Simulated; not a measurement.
WSe₂: phonon calculation

The run: phonon calculation of WSe₂ (P6₃/mmc, 6 atoms in the cell). Method and program: DFT, r2SCAN, PAW with the program's default frozen-core files, scalar-relativistic; harmonic phonons by finite displacements, no spin polarisation.

The structure derives from an entry of the Crystallography Open Database. It belongs to a series of runs on one base structure; here: zone-centre phonons by PAW.

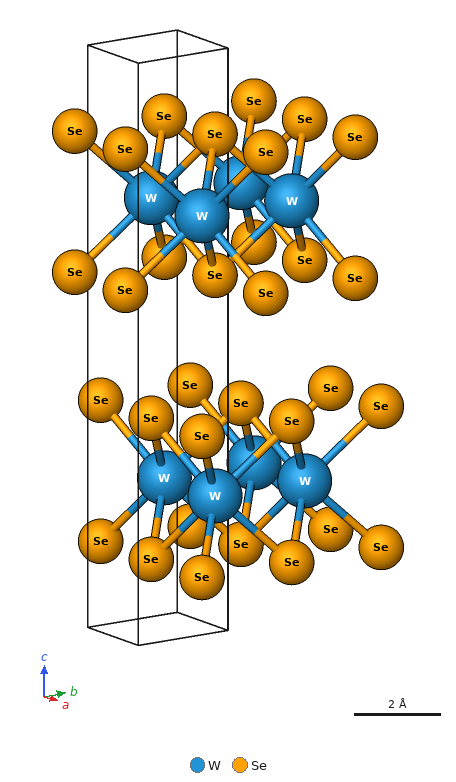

Figure 1. The structure as given in the input (ball-and-stick view of the cell of the calculation, repeated 2 × 2 × 1, seen slightly off an axis; bonded neighbours outside the cell are drawn too).

Input file
```yaml
crystal:
  lattice:
    - [3.31525524149, 0.0, 0.0]
    - [-1.65762762075, 2.87109525916, 0.0]
    - [0.0, 0.0, 13.71303966665]
  atoms:
    - { symbol: W, position: [0.333333333333, 0.666666666667, 0.25] }
    - { symbol: W, position: [0.666666666667, 0.333333333333, 0.75] }
    - { symbol: Se, position: [0.333333333333, 0.666666666667, 0.628837147515] }
    - { symbol: Se, position: [0.666666666667, 0.333333333333, 0.128837147515] }
    - { symbol: Se, position: [0.333333333333, 0.666666666667, 0.871162852485] }
    - { symbol: Se, position: [0.666666666667, 0.333333333333, 0.371162852485] }
kpoints:
  mp_grid: { grid: [6, 6, 2] }
scf:
  occupations: { method: fixed }
hamiltonian:
  xc: r2scan
  pseudopotentials: { kind: paw }
phonons:
  supercell: [1, 1, 1]
```

Machine: 1 thread of Intel Xeon (Sapphire Rapids), 64 GiB of memory available, shared host.

Launch command:
```bash
dft run input.yaml --threads 1 --pin off --max-ram 3072MiB --backend cpu --events-out ev --progress --plain --runs-dir out
```

Output
```
Engine: dft, x86_64-unknown-linux-gnu
Pseudopotentials: kind: paw
Pseudopotential: W, paw, valence charge 14, recommended cutoff 500 eV (meta_gga), W.paw
Pseudopotential: Se, paw, valence charge 16, recommended cutoff 500 eV (meta_gga), Se.paw
Functional definition: r2SCAN
  parameter k0 = 0.174
  parameter k1 = 0.065
  parameter a1 = 4.9479
  exchange = r2scan_x(k0 = k0, k1 = k1, a1 = a1)
  correlation = r2scan_c
Crystal: 6 atoms, lattice volume = 130.526 Å³
Basis set: ecut = 500 eV, 3291 PW (Γ), exchange–correlation on 125×125×540 points (125 copies of the dense FFT grid, shifted against one another)
Bands: 56, of which v1, the nominal top of the filled ones, is band 46 counted from 1 (45 counted from 0)
Symmetry: 24 space group operations
k-points: 14 of 72
Non-local potential: W, projectors of the file, l = 0: 3, l = 1: 2, l = 2: 2, l = 3: 1
Non-local potential: Se, projectors of the file, l = 0: 2, l = 1: 2, l = 2: 3, l = 3: 1
PAW form: soft (Blöchl's): semilocal exchange-correlation on the pseudo side does not see the compensation charge
PAW frozen core: W, regenerated for the run's functional (the file was generated under x = pbe(κ = 0.804, μ = 0.2195149727645171), c = pbe(β = 0.06672455060314922))
PAW frozen core: Se, regenerated for the run's functional (the file was generated under x = pbe(κ = 0.804, μ = 0.2195149727645171), c = pbe(β = 0.06672455060314922))
PAW one-centre angular grid: W, 590 points (default); XC on 160 Gauss nodes
PAW one-centre angular grid: Se, 590 points (default); XC on 160 Gauss nodes
Initial density: superposition of atomic densities (neutral atoms: chi_scale 0, normalization atom), corrected by the library's trained network
Initial wavefunctions: pseudopotential atomic-orbital guess
Functional: x = r2scan, c = r2scan; τ floored in thin density (d = 2e-4 eV/Å³)
SCF iter   1: F=—  HF=-42710.646732 eV  |F-HF|=—  |Δ(HF+E_count)|=         —  Δρ=5.42e-3  dr2=2.22e-2  dr2_τ=8.72e-2  ethr=1.77e-3  ⟨swp⟩=4.9  Hψ=2456  notcnv=0  defer=98
preconditioner: auto → Resta (q_TF=auto, 2.574 Å⁻¹)  ε∞=5.3  [insulator: Δε(μ)=1.339 eV  Ē_g=9.395 eV  n_scr=40 (ndim 8)  ℏωp=19.5 eV  f_vac=0.121  ε∞_Penn≈5.3]
SCF iter   2: F=—  HF=-42710.768078 eV  |F-HF|=—  |Δ(HF+E_count)|=   1.21e-1  Δρ=3.60e-3  dr2=7.13e-3  dr2_τ=9.30e-4  ethr=2.41e-5  ⟨swp⟩=2.9  Hψ=1583  notcnv=0  defer=108
SCF iter   3: F=—  HF=-42710.776504 eV  |F-HF|=—  |Δ(HF+E_count)|=   8.43e-3  Δρ=1.34e-3  dr2=1.10e-3  dr2_τ=9.03e-5  ethr=7.75e-6  ⟨swp⟩=2.0  Hψ=988  notcnv=0  defer=110
SCF iter   4: F=—  HF=-42710.777841 eV  |F-HF|=—  |Δ(HF+E_count)|=   1.34e-3  Δρ=1.42e-4  dr2=1.95e-5  dr2_τ=1.91e-6  ethr=1.20e-6  ⟨swp⟩=2.0  Hψ=1112  notcnv=0  defer=110
SCF iter   5: F=—  HF=-42710.777846 eV  |F-HF|=—  |Δ(HF+E_count)|=   5.37e-6  Δρ=6.07e-5  dr2=9.21e-6  dr2_τ=3.60e-7  ethr=2.12e-8  ⟨swp⟩=2.0  Hψ=1362  notcnv=0  defer=57
SCF iter   6: F=—  HF=-42710.777849 eV  |F-HF|=—  |Δ(HF+E_count)|=   2.80e-6  Δρ=2.12e-5  dr2=6.43e-7  dr2_τ=1.27e-7  ethr=1.00e-8  ⟨swp⟩=2.0  Hψ=938  notcnv=0  defer=39
SCF iter   7: F=—  HF=-42710.777934 eV  |F-HF|=—  |Δ(HF+E_count)|=   8.48e-5  Δρ=9.09e-6  dr2=1.72e-7  dr2_τ=5.14e-9  ethr=6.99e-10  ⟨swp⟩=2.0  Hψ=1364  notcnv=0  defer=38
SCF iter   8: F=—  HF=-42710.777934 eV  |F-HF|=—  |Δ(HF+E_count)|=   7.35e-8  Δρ=1.79e-6  dr2=8.95e-9  dr2_τ=5.03e-10  ethr=1.87e-10  ⟨swp⟩=2.0  Hψ=998  notcnv=0  defer=38
SCF iter   9: F=—  HF=-42710.777934 eV  |F-HF|=—  |Δ(HF+E_count)|=   2.20e-9  Δρ=4.49e-7  dr2=3.09e-10  dr2_τ=4.83e-11  ethr=9.72e-12  ⟨swp⟩=2.0  Hψ=998  notcnv=0  defer=38
SCF iter  10: F=-42710.777934 eV  HF=-42710.777934 eV  |F-HF|=0.00e0  |Δ(HF+E_count)|=  2.47e-10  Δρ=1.14e-7  dr2=2.00e-11  dr2_τ=1.50e-12  ethr=1.00e-12  ⟨swp⟩=12.3  Hψ=3694  notcnv=0
SCF 1 converged in 10 iterations: F = -42710.777934 eV  dr2 = 2.00e-11
  greatest PAW one-centre occupation: 1.000 electrons in one spin orbital (limit 2), on the Se atom at site 4 (counted from 0), in its partial waves of l = 2
Initial density: handed on by an earlier stage of this run
Initial wavefunctions: those handed on with the density
iter 1 solved again at ethr=1.00e-12 eV; its pass at ethr=3.10e-3 eV (dr2=2.67e-11 eV) is discarded
SCF iter   1: F=—  HF=-42710.777934 eV  |F-HF|=—  |Δ(HF+E_count)|=         —  Δρ=1.13e-7  dr2=2.00e-11  dr2_τ=1.50e-12  ethr=1.00e-12  ⟨swp⟩=2.3  Hψ=2617  notcnv=0
preconditioner: auto → Resta (q_TF=auto, 2.574 Å⁻¹)  ε∞=5.3  [insulator: Δε(μ)=1.346 eV  Ē_g=9.373 eV  n_scr=40 (ndim 8)  ℏωp=19.5 eV  f_vac=0.124  ε∞_Penn≈5.3]
SCF iter   2: F=-42710.777934 eV  HF=-42710.777934 eV  |F-HF|=3.64e-11  |Δ(HF+E_count)|=  7.28e-12  Δρ=7.02e-8  dr2=8.59e-12  dr2_τ=2.25e-13  ethr=1.00e-12  ⟨swp⟩=3.9  Hψ=2274  notcnv=0
SCF 2 converged in 2 iterations: F = -42710.777934 eV  dr2 = 8.59e-12
Symmetry: 1 space group operations
k-points: 40 of 72 (time reversal used)
iter 1 solved again at ethr=1.08e-8 eV; its pass at ethr=3.10e-3 eV (dr2=9.93e-6 eV) is discarded
SCF iter   1: F=—  HF=-42710.777756 eV  |F-HF|=—  |Δ(HF+E_count)|=         —  Δρ=7.90e-5  dr2=1.77e-5  dr2_τ=6.92e-7  ethr=1.08e-8  ⟨swp⟩=3.2  Hψ=9051  notcnv=0  defer=295
preconditioner: auto → Resta (q_TF=auto, 2.574 Å⁻¹)  ε∞=5.3  [insulator: Δε(μ)=1.345 eV  Ē_g=9.373 eV  n_scr=40 (ndim 8)  ℏωp=19.5 eV  f_vac=0.124  ε∞_Penn≈5.3]
SCF iter   2: F=—  HF=-42710.777757 eV  |F-HF|=—  |Δ(HF+E_count)|=   6.39e-7  Δρ=4.50e-5  dr2=2.30e-6  dr2_τ=1.37e-7  ethr=1.08e-8  ⟨swp⟩=2.0  Hψ=2650  notcnv=0  defer=129
SCF iter   3: F=—  HF=-42710.777864 eV  |F-HF|=—  |Δ(HF+E_count)|=   1.07e-4  Δρ=2.27e-5  dr2=5.15e-7  dr2_τ=2.23e-8  ethr=2.50e-9  ⟨swp⟩=2.3  Hψ=2686  notcnv=0  defer=107
SCF iter   4: F=—  HF=-42710.777864 eV  |F-HF|=—  |Δ(HF+E_count)|=   4.25e-8  Δρ=3.56e-6  dr2=2.22e-8  dr2_τ=1.20e-9  ethr=5.59e-10  ⟨swp⟩=2.0  Hψ=3032  notcnv=0  defer=107
SCF iter   5: F=—  HF=-42710.777864 eV  |F-HF|=—  |Δ(HF+E_count)|=   2.42e-9  Δρ=1.37e-6  dr2=2.81e-9  dr2_τ=8.37e-11  ethr=2.41e-11  ⟨swp⟩=2.0  Hψ=3849  notcnv=0  defer=107
SCF iter   6: F=—  HF=-42710.777864 eV  |F-HF|=—  |Δ(HF+E_count)|=  3.42e-10  Δρ=5.28e-7  dr2=3.64e-10  dr2_τ=7.98e-12  ethr=3.05e-12  ⟨swp⟩=2.0  Hψ=3849  notcnv=0  defer=107
SCF iter   7: F=—  HF=-42710.777864 eV  |F-HF|=—  |Δ(HF+E_count)|=  3.35e-10  Δρ=1.53e-7  dr2=5.20e-11  dr2_τ=2.68e-12  ethr=1.00e-12  ⟨swp⟩=2.0  Hψ=3860  notcnv=0  defer=107
SCF iter   8: F=—  HF=-42710.777864 eV  |F-HF|=—  |Δ(HF+E_count)|=  1.46e-11  Δρ=7.41e-8  dr2=8.40e-12  dr2_τ=4.35e-13  ethr=1.00e-12  ⟨swp⟩=1.0  Hψ=2131  notcnv=0  defer=107
SCF iter   9: F=-42710.777864 eV  HF=-42710.777864 eV  |F-HF|=7.28e-12  |Δ(HF+E_count)|=  1.46e-11  Δρ=3.13e-8  dr2=2.91e-12  dr2_τ=2.74e-13  ethr=1.00e-12  ⟨swp⟩=6.0  Hψ=8871  notcnv=0
SCF 3 converged in 9 iterations: F = -42710.777864 eV  dr2 = 2.91e-12
  greatest PAW one-centre occupation: 1.000 electrons in one spin orbital (limit 2), on the Se atom at site 5 (counted from 0), in its partial waves of l = 2
Symmetry: 2 space group operations
k-points: 26 of 72 (time reversal used)
iter 1 solved again at ethr=6.99e-9 eV; its pass at ethr=3.10e-3 eV (dr2=6.43e-6 eV) is discarded
SCF iter   1: F=—  HF=-42710.777890 eV  |F-HF|=—  |Δ(HF+E_count)|=         —  Δρ=5.66e-5  dr2=6.40e-6  dr2_τ=3.89e-7  ethr=6.99e-9  ⟨swp⟩=3.0  Hψ=5452  notcnv=0  defer=70
preconditioner: auto → Resta (q_TF=auto, 2.574 Å⁻¹)  ε∞=5.3  [insulator: Δε(μ)=1.346 eV  Ē_g=9.375 eV  n_scr=40 (ndim 8)  ℏωp=19.5 eV  f_vac=0.124  ε∞_Penn≈5.3]
SCF iter   2: F=—  HF=-42710.777890 eV  |F-HF|=—  |Δ(HF+E_count)|=   5.62e-7  Δρ=3.17e-5  dr2=1.17e-6  dr2_τ=6.48e-8  ethr=6.96e-9  ⟨swp⟩=2.0  Hψ=1653  notcnv=0  defer=70
SCF iter   3: F=—  HF=-42710.777890 eV  |F-HF|=—  |Δ(HF+E_count)|=   6.73e-8  Δρ=1.37e-5  dr2=2.61e-7  dr2_τ=1.01e-8  ethr=1.27e-9  ⟨swp⟩=2.0  Hψ=1797  notcnv=0  defer=70
SCF iter   4: F=—  HF=-42710.777890 eV  |F-HF|=—  |Δ(HF+E_count)|=   1.06e-9  Δρ=2.35e-6  dr2=1.20e-8  dr2_τ=6.28e-10  ethr=2.84e-10  ⟨swp⟩=2.0  Hψ=1982  notcnv=0  defer=70
SCF iter   5: F=—  HF=-42710.777890 eV  |F-HF|=—  |Δ(HF+E_count)|=  2.11e-10  Δρ=1.02e-6  dr2=2.00e-9  dr2_τ=6.83e-11  ethr=1.31e-11  ⟨swp⟩=2.0  Hψ=2524  notcnv=0  defer=70
SCF iter   6: F=—  HF=-42710.777890 eV  |F-HF|=—  |Δ(HF+E_count)|=    0.00e0  Δρ=3.83e-7  dr2=4.46e-10  dr2_τ=2.16e-11  ethr=2.18e-12  ⟨swp⟩=2.0  Hψ=2522  notcnv=0  defer=70
SCF iter   7: F=—  HF=-42710.777890 eV  |F-HF|=—  |Δ(HF+E_count)|=  9.46e-11  Δρ=2.21e-7  dr2=2.01e-10  dr2_τ=1.52e-11  ethr=1.00e-12  ⟨swp⟩=2.0  Hψ=2522  notcnv=0  defer=70
SCF iter   8: F=—  HF=-42710.777890 eV  |F-HF|=—  |Δ(HF+E_count)|=  2.91e-11  Δρ=7.79e-8  dr2=1.78e-11  dr2_τ=5.53e-13  ethr=1.00e-12  ⟨swp⟩=1.3  Hψ=1394  notcnv=0  defer=70
SCF iter   9: F=-42710.777890 eV  HF=-42710.777890 eV  |F-HF|=1.46e-11  |Δ(HF+E_count)|=  2.18e-11  Δρ=2.95e-8  dr2=2.68e-12  dr2_τ=9.13e-14  ethr=1.00e-12  ⟨swp⟩=6.0  Hψ=6310  notcnv=0
SCF 4 converged in 9 iterations: F = -42710.777890 eV  dr2 = 2.68e-12
  greatest PAW one-centre occupation: 1.000 electrons in one spin orbital (limit 2), on the Se atom at site 2 (counted from 0), in its partial waves of l = 2
iter 1 solved again at ethr=1.00e-12 eV; its pass at ethr=3.10e-3 eV (dr2=6.17e-10 eV) is discarded
SCF iter   1: F=—  HF=-42710.777905 eV  |F-HF|=—  |Δ(HF+E_count)|=         —  Δρ=6.77e-7  dr2=2.94e-10  dr2_τ=8.95e-10  ethr=1.00e-12  ⟨swp⟩=3.0  Hψ=6214  notcnv=0  defer=69
preconditioner: auto → Resta (q_TF=auto, 2.574 Å⁻¹)  ε∞=5.3  [insulator: Δε(μ)=1.346 eV  Ē_g=9.371 eV  n_scr=40 (ndim 8)  ℏωp=19.5 eV  f_vac=0.124  ε∞_Penn≈5.3]
SCF iter   2: F=—  HF=-42710.777905 eV  |F-HF|=—  |Δ(HF+E_count)|=  5.38e-10  Δρ=3.70e-7  dr2=9.48e-11  dr2_τ=5.55e-12  ethr=1.00e-12  ⟨swp⟩=2.0  Hψ=1819  notcnv=0  defer=69
SCF iter   3: F=—  HF=-42710.777905 eV  |F-HF|=—  |Δ(HF+E_count)|=  2.91e-11  Δρ=1.36e-7  dr2=2.72e-11  dr2_τ=2.42e-12  ethr=1.00e-12  ⟨swp⟩=1.0  Hψ=1385  notcnv=0  defer=69
SCF iter   4: F=-42710.777905 eV  HF=-42710.777905 eV  |F-HF|=1.46e-11  |Δ(HF+E_count)|=  2.91e-11  Δρ=3.70e-8  dr2=2.80e-12  dr2_τ=1.85e-13  ethr=1.00e-12  ⟨swp⟩=5.2  Hψ=6446  notcnv=0
SCF 5 converged in 4 iterations: F = -42710.777905 eV  dr2 = 2.80e-12
  greatest PAW one-centre occupation: 1.000 electrons in one spin orbital (limit 2), on the Se atom at site 3 (counted from 0), in its partial waves of l = 2
SCF converged after 2 iterations
Free energy (F): -42710.777934 eV
Harris-Foulkes:  -42710.777934 eV  (|F-HF|=3.64e-11)
Internal energy: -42710.777934 eV  (E = F + TS)
E sigma→0 (E₀):  -42710.777934 eV
Fermi energy:    11.439469 eV
--- Per-component energies (eV) ---
  E_band       = -1878.841444
  E_kinetic    = 1379.535026
  E_local      = -12688.730543  (includes V_loc(G=0)·N_el)
  E_nonlocal   = -2376.505543
  E_hartree    = 6072.340797
  E_xc         = -892.506554
  E_vxc        = -944.480076  (∫ρ·V_xc dr)
  E_paw        = -24887.517925  (= ΣΔE_a)
  E_vpaw       = 559.060046  (= ΣTr[D̂ρ^β])
  E_aug_tail   = -0.000961  (compensation charges beyond the density's cutoff)
  E_vtau       = 47.598773  (kinetic-family band-sum trace: ∫τ·v_τ [+ j·A + Jᵃ·Aᵃ] dr)
  E_ewald      = -9309.157253
  E_core_change = -8.234979  (= ΣΔE_core)
  E_smearing   = -0.000000  (= −TS)
  E_closure    = -0.000000  (closes the sum)
  Σ components = -42710.777934   (vs F -42710.777934, Δ=0.00e0)
--- Forces (eV/Å), atoms counted from 1 ---
  atom   1  W      0.00000000    -0.00000000    -0.00000000
  atom   2  W     -0.00000000     0.00000000     0.00000000
  atom   3  Se    -0.00000000    -0.00000000    -0.00537024
  atom   4  Se    -0.00000000     0.00000000    -0.00537024
  atom   5  Se     0.00000000    -0.00000000     0.00537024
  atom   6  Se    -0.00000000     0.00000000     0.00537024
  max |Σ_I F_I| component: 4.63e-18 eV/Å
--- Band table (eV; the first three rows and the last of 14) ---
  k-point 0: bands = ["-64.6975", "-64.6975", "-37.1619", "-37.1619", "-37.1619", "-37.1619", "-37.1612", "-37.1612", "-37.1611", "-37.1611", "-37.1298", "-37.1298", "-37.1298", "-37.1298", "-37.1284", "-37.1284", "-37.1283", "-37.1283", "-37.1156", "-37.1155", "-37.1129", "-37.1128", "-28.3249", "-28.3249", "-28.2153", "-28.2153", "-28.2153", "-28.2153", "-4.2252", "-4.1111", "-2.9097", "-2.7085", "4.4657", "5.1412", "8.2013", "8.6707", "8.6707", "8.6785", "8.6785", "9.8302", "9.8302", "9.8540", "9.8540", "9.9501", "10.5980", "11.4395", "14.2912", "14.2912", "14.3142", "14.3142", "14.4325", "14.4325", "14.5286", "14.5286", "16.3636", "17.0129"]
  k-point 1: bands = ["-64.6975", "-64.6975", "-37.1619", "-37.1619", "-37.1619", "-37.1619", "-37.1611", "-37.1611", "-37.1611", "-37.1611", "-37.1298", "-37.1298", "-37.1298", "-37.1298", "-37.1283", "-37.1283", "-37.1283", "-37.1283", "-37.1155", "-37.1155", "-37.1129", "-37.1129", "-28.3249", "-28.3249", "-28.2153", "-28.2153", "-28.2153", "-28.2153", "-4.1718", "-4.1718", "-2.8061", "-2.8061", "4.7662", "4.7662", "8.6746", "8.6746", "8.6746", "8.6746", "8.9344", "8.9344", "9.8421", "9.8421", "9.8421", "9.8421", "11.1953", "11.1953", "14.2984", "14.2984", "14.2984", "14.2984", "14.4847", "14.4847", "14.4847", "14.4847", "16.7024", "16.7024"]
  k-point 2: bands = ["-64.6949", "-64.6949", "-37.1617", "-37.1617", "-37.1614", "-37.1614", "-37.1607", "-37.1607", "-37.1600", "-37.1600", "-37.1300", "-37.1300", "-37.1300", "-37.1299", "-37.1291", "-37.1290", "-37.1285", "-37.1284", "-37.1151", "-37.1150", "-37.1123", "-37.1122", "-28.3124", "-28.3124", "-28.2741", "-28.2741", "-28.2289", "-28.2289", "-3.8124", "-3.7005", "-2.6991", "-2.5191", "4.9789", "5.6451", "7.5902", "7.6207", "7.7094", "8.4515", "9.0442", "9.0651", "9.2263", "9.2594", "9.5973", "10.2260", "10.5366", "10.8803", "13.3472", "13.8877", "13.9134", "13.9713", "14.0987", "14.1780", "14.8643", "14.9620", "17.8296", "18.5734"]
  k-point 13: bands = ["-64.6858", "-64.6858", "-37.1602", "-37.1602", "-37.1587", "-37.1587", "-37.1585", "-37.1585", "-37.1583", "-37.1583", "-37.1319", "-37.1319", "-37.1307", "-37.1307", "-37.1296", "-37.1296", "-37.1295", "-37.1295", "-37.1133", "-37.1133", "-37.1103", "-37.1103", "-28.3900", "-28.3900", "-28.3626", "-28.3626", "-28.2687", "-28.2687", "-1.8515", "-1.8515", "-1.6972", "-1.6972", "5.6532", "5.6532", "5.7505", "5.7505", "6.7025", "6.7025", "7.1939", "7.1939", "7.8665", "7.8665", "8.7477", "8.7477", "11.2091", "11.2091", "12.8623", "12.8623", "14.2614", "14.2614", "14.9087", "14.9087", "16.2643", "16.2643", "17.8533", "17.8533"]
--- Phonons: 3 displaced members + reference (amplitude 0.0025 Å, Σ member SCF iterations 22) ---
  symmetry images taken by strict's conditions (phonons.symmetry_images: auto; settled by no image being taken that strict refuses)
  ASR residual: 2.949e-4 → 0.000e0 eV/Å²; symmetrization residual: 4.794e-5 eV/Å²
  largest component of a force at the reference: 5.4e-3 eV/Å
  ASR residual per site (eV/Å²): 2.95e-4 2.95e-4 1.50e-4 1.50e-4 1.50e-4 1.50e-4
  Γ frequencies (cm⁻¹): 0.00 0.00 0.00 14.73 14.73 23.37 173.50 173.50 174.22 174.22 246.24 246.24 246.29 246.29 250.39 251.66 306.21 307.27
  density of states and harmonic sums: on the 21×21×5 q-mesh, interpolated from the force constants of a 1×1×1 supercell (no non-analytic term)
  largest difference from the sums on the solved wave vectors: F 7.96e-2 eV, S 3.28e-4 and C_V 2.58e-4 eV/K
  zero-point energy: 0.206764 eV/cell   skipped modes (ω ≤ 0): 3   left out of the sums: 7.56e-5 of the cell's modes: C_V's classical limit lies that fraction below 3 k_B per atom; for a crystal, a wire or a layer, F and S can be off by more, and a phonons.interpolated_qmesh denser along its periods is the remedy for the sampling
```

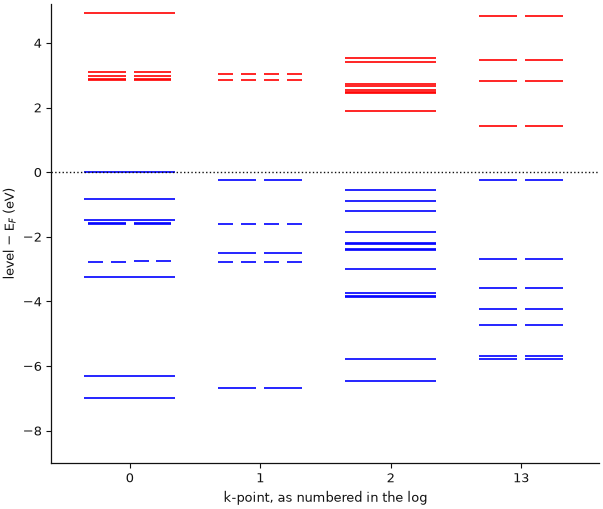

Figure 2. Kohn–Sham levels near the Fermi level (dotted) at the few k-points that the log prints; levels within 0.02 eV of each other stand side by side. Among these points the highest filled and lowest empty levels are 1.42 eV apart; the gap on the full mesh, 1.35 eV, has an edge at a point that isn't printed.

Results in brief

| quantity | value |
| --- | --- |
| outcome | converged |
| space group (tolerance 0.01 Å) | P6₃/mmc (194) |
| electrons treated | 92 |
| free energy | −42710.7779 eV |
| Fermi energy | 11.439 eV |
| gap on the k-point mesh | 1.35 eV |
| largest force (length of the vector) | 0.005 eV/Å |
| wall time | 98 s |
| peak memory | 1.1 GiB |

Notes

Spin–orbit coupling is left out, which matters for W.
